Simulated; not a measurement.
# Sr3Pb (Pm-3m): charge-density difference against the sublattices in Python

The task is a charge-density difference against the sublattices, for Sr3Pb (Pm-3m).

Program: an electronic-structure code, driven from Python. Level of theory: DFT PBEsol, plane waves, PAW. These are calculated values, not measurements.

### Step 1. Starting point

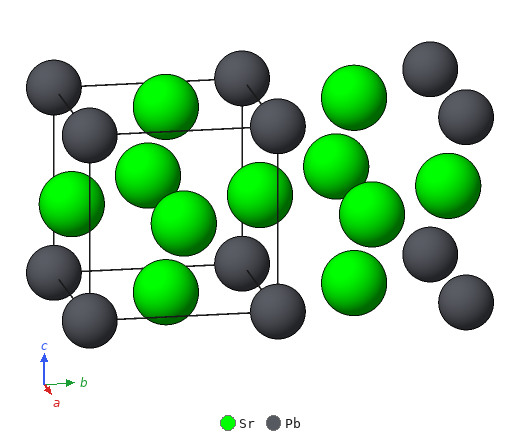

The structure that the script starts from, seen slightly off an axis (strontium green, lead dark grey). 1×2×1 cells are drawn. Atoms on cell faces are repeated.

No structure file is read: the coordinates are typed or built in the script.

### Step 2. The code

The input, run_drho.py:

```python
'''Density of Sr3Pb less that of its sublattices.'''

import dft as az
import numpy as np

VECTORS = np.array([
    [5.410901, 0.0, 0.0],
    [0.0, 5.410901, 0.0],
    [0.0, 0.0, 5.410901],
])
SITES = [
    ('Sr', [0.5, 0.0, 0.5]),
    ('Sr', [0.0, 0.5, 0.5]),
    ('Sr', [0.5, 0.5, 0.0]),
    ('Pb', [0.0, 0.0, 0.0]),
]


def build(cell):
    crystal = az.Crystal(lattice=az.Lattice.of(cell))
    for symbol, position in SITES:
        crystal = crystal.atom(symbol, position)
    return crystal


def main() -> None:
    # one cutoff and one grid for all runs, so that the fields can be subtracted
    def solve(crystal):
        return (
            crystal.calculation()
            .occupations('fermi_dirac', width=0.1)  # smearing steadies the SCF of a metal
            .functional(az.Functional.PBESOL)
            .basis(460, grid_basis='typed')  # cutoff of the orbital basis
            .kpoints(5, 5, 5)  # the mesh must be finer for metals
            .density()
            .run(threads=1)
        )


    whole = solve(build(VECTORS))
    difference = whole.density().channels[0].density_e_per_ang3.copy()
    binding = whole.report['free_energy_ev']
    for element in ['Sr', 'Pb']:
        part = az.Crystal(lattice=az.Lattice.of(VECTORS))
        for symbol, position in SITES:
            if symbol == element:
                part = part.atom(symbol, position)
        alone = solve(part)
        difference -= alone.density().channels[0].density_e_per_ang3
        binding -= alone.report['free_energy_ev']
        print(f'{element} sublattice: {alone.report["n_electrons"]:g} electrons, {alone.report["n_iterations"]} iterations')

    voxel = abs(np.linalg.det(VECTORS)) / difference.size
    print(f'energy of the crystal less its unpolarised sublattices: {binding / len(SITES):.4f} eV/atom')
    print(f'net charge of the difference {difference.sum() * voxel:.5f} e, charge moved {0.5 * np.abs(difference).sum() * voxel:.3f} e')
    print(f'extremes {difference.min():.4f} and {difference.max():.4f} e/A^3')
    for (symbol, position) in SITES:
        index = tuple(int(round(p * n)) % n for p, n in zip(position, difference.shape))
        print(f'  change of the pseudo-density at the grid point nearest {symbol}: {difference[index]:+.4f} e/A^3')
    profile = difference.mean(axis=(0, 1))
    print('planar mean along the third vector:', np.round(profile[:: max(len(profile) // 12, 1)], 4))


if __name__ == '__main__':
    main()
```

### Step 3. What the engine is handed

The package turns the script's settings into the engine's input (first run):

```yaml
crystal:
  lattice:
    - [5.410901, 0.0, 0.0]
    - [0.0, 5.410901, 0.0]
    - [0.0, 0.0, 5.410901]
  atoms:
    - { symbol: Sr, position: [0.5, 0.0, 0.5] }
    - { symbol: Sr, position: [0.0, 0.5, 0.5] }
    - { symbol: Sr, position: [0.5, 0.5, 0.0] }
    - { symbol: Pb, position: [0.0, 0.0, 0.0] }
basis:
  ecutwfc: 460.0
  fft_grid_basis: typed
kpoints:
  mp_grid:
    grid: [5, 5, 5]
hamiltonian:
  xc: pbesol
scf:
  occupations:
    method: fermi_dirac
    width: 0.1
output:
  write_density: true
```

### Step 4. The run

Command:

```bash
$ python run_drho.py
```

The log of the run:

```text
Sr sublattice: 30 electrons, 7 iterations
Pb sublattice: 14 electrons, 7 iterations
energy of the crystal less its unpolarised sublattices: -1.3983 eV/atom
net charge of the difference -0.00000 e, charge moved 0.702 e
extremes -0.0522 and 0.1102 e/A^3
  change of the pseudo-density at the grid point nearest Sr: -0.0240 e/A^3
  change of the pseudo-density at the grid point nearest Sr: -0.0240 e/A^3
  change of the pseudo-density at the grid point nearest Sr: -0.0240 e/A^3
  change of the pseudo-density at the grid point nearest Pb: +0.1102 e/A^3
planar mean along the third vector: [ 0.0022  0.0007  0.0027  0.0032  0.0005 -0.002  -0.005  -0.0062 -0.0028
 -0.0004  0.0024  0.0035  0.0007  0.0019]
```

It took 5.2 s on 1 thread of Arm Neoverse V2, shared host; peak memory 0.43 GiB.

### Step 5. What changed from run to run

The engine's inputs for the other runs:

Run 2, against run 1:

```diff
@@ -10 +9,0 @@
-    - { symbol: Pb, position: [0.0, 0.0, 0.0] }
```

Run 3, against run 1:

```diff
@@ -7,3 +6,0 @@
-    - { symbol: Sr, position: [0.5, 0.0, 0.5] }
-    - { symbol: Sr, position: [0.0, 0.5, 0.5] }
-    - { symbol: Sr, position: [0.5, 0.5, 0.0] }
```

Lines on the test bed's own set-up are left out of the output.

### Step 6. Run by run

From the records of these 3 runs:

```tsv
run	system	energy (eV/atom)	volume (Å³/atom)	SCF cycles	CPU time (s)
1	Sr3Pb (4 atoms)	-5558.2392	39.60	7	1.9
2	Sr (3 atoms)	-3491.8060	52.81	7	1.7
3	Pb (1 atom)	-11751.9452	158.42	7	0.9
```

Energies are free energies F = E - TS of the smeared occupations. Totals carry meaning only in balanced differences at one level of theory.

### Step 7. Outcome

| quantity | value |
| --- | --- |
| charge moved | 0.702 e |
| crystal less its sublattices | -1.3983 eV/atom |
| runs compared | 3 |

**Reading.** All 3 runs converged. For a metal this k-point mesh is coarse: on a finer one energies can move by several to tens of meV an atom and pressures by half a GPa or more, differences at one mesh by less. Spin-orbit coupling, which matters for elements this heavy, is left out. Densities and potentials on the grid are those of the valence electrons, and inside the cores they hang on the potentials used. The structure comes from a database of computed cells and needn't be a stable or known phase. Charge moved counts every rearrangement, bonding and polarisation too, and is no transfer between atoms; the bare sublattices are artificial references.
